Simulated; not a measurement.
# LaPb₃: phonon dispersion

LaPb₃, cubic, space group Pm3̄m (No. 221); a = 4.881 Å. Frequencies computed with PBEsol from force constants that density-functional perturbation theory gave on 3 × 3 × 3 wavevectors (a plane-wave cutoff of 420 eV and 9 × 9 × 9 k-points), at the computed lattice constants. The density of states is smoothed a little. Dots mark the points of the path between which the lines are smooth curves.

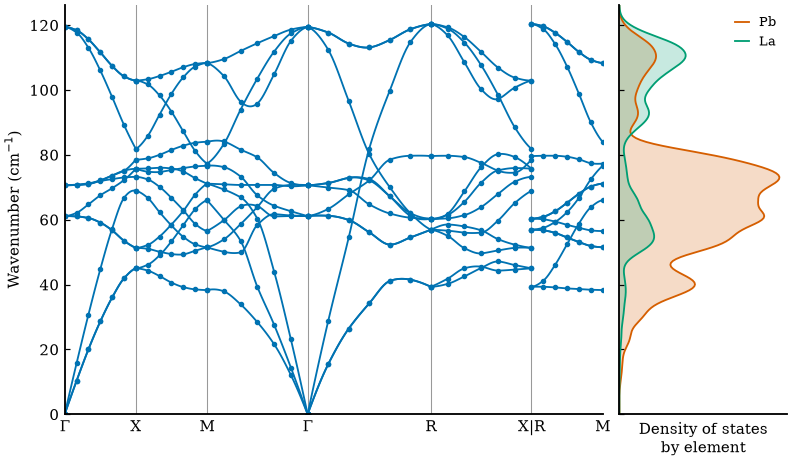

## Questions

1. What do the slopes of the acoustic branches at Γ tell?
2. Which of the acoustic branches coincide along a line from Γ?
3. What is the highest frequency on the path, in cm⁻¹ and in THz?
4. How many atoms does the primitive cell hold, judging by the number of branches?

## Answers

1. The slopes of the acoustic branches next to Γ give speeds of sound towards X of 1.8 km/s for the two transverse waves and 2.8 km/s for the longitudinal one.
2. Along Γ–X, for example, the two lowest branches coincide: they are the transverse acoustic pair, which reaches 45.0 cm⁻¹ at X.
3. 120 cm⁻¹, which is 3.61 THz.
4. Four: there are 12 branches, three for each atom.

The run (DFPT phonons and electron-phonon coupling, PBEsol, LaPb3, 4 atoms, k-mesh 9×9×9, cutoff 420 eV, q-mesh 3×3×3, dense mesh 12×12×12) took 42 s on 1 × NVIDIA GB200 (shared by up to 2 runs) with 16 threads of Arm Neoverse V2, shared host.
